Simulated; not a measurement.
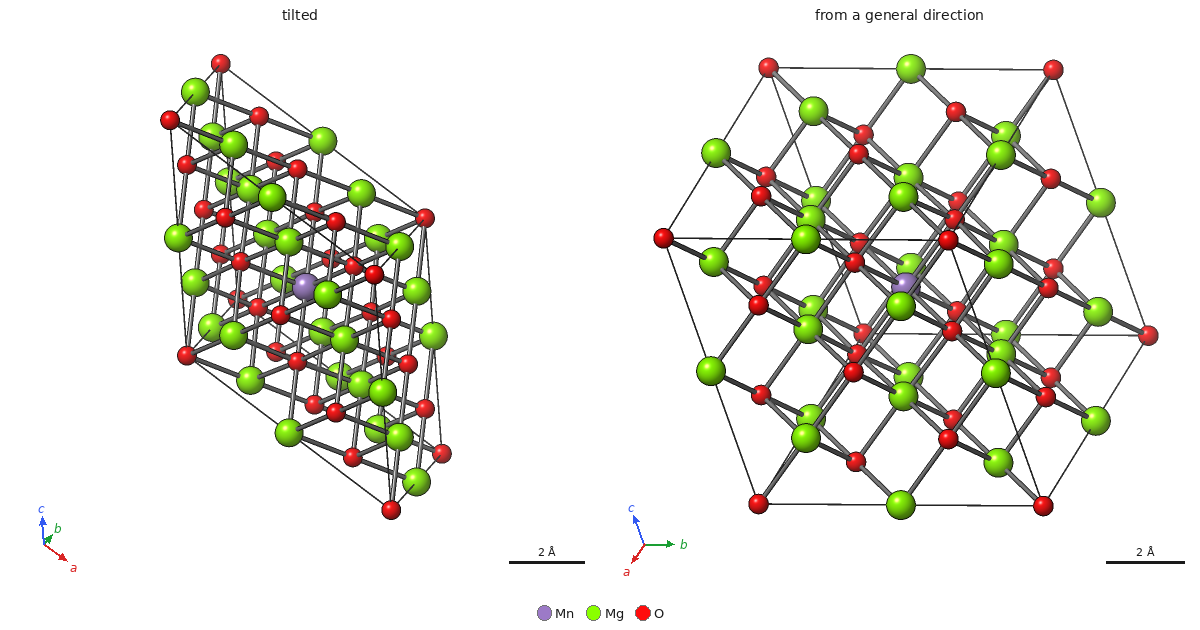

Drawn in the ball-and-stick manner and seen slightly off an axis and from a general direction. The frame is the supercell; atoms at its boundary are shown with their periodic copies. The host is MgO, in a cell of 32 sites, and the cell is neutral.

### Name the defect and give its surroundings.

Manganese on a magnesium site (a substitutional impurity). It is bonded to six O in an octahedral arrangement at about 2.2 Å.

Level of theory and settings: DFT PBE, scalar-relativistic, plane waves, PAW, a basis cut at 420 eV, k-grid 2×2×2, Gaussian smearing of 0.01 eV, collinear spins.

### Is the defect spin-polarised?

Yes, 5.0 μB in the cell.

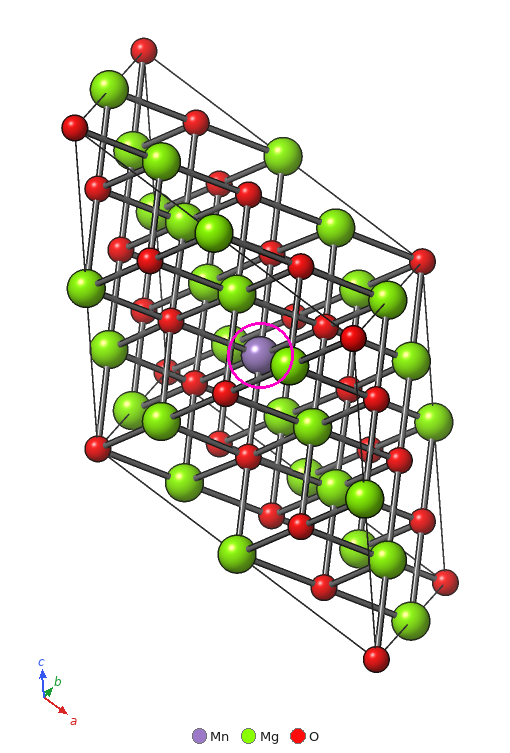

The same cell with a ring at the defect's site.

The atoms were relaxed in the host's cell with DFT PBE, scalar-relativistic, plane waves, PAW.

Time and hardware: the PBE relaxation behind this (32 atoms in its input) took 61 s (wall time) on 4 threads of Arm Neoverse V1, with a peak memory of 1.3 GiB. The machine was shared with other jobs. The program was a development build.
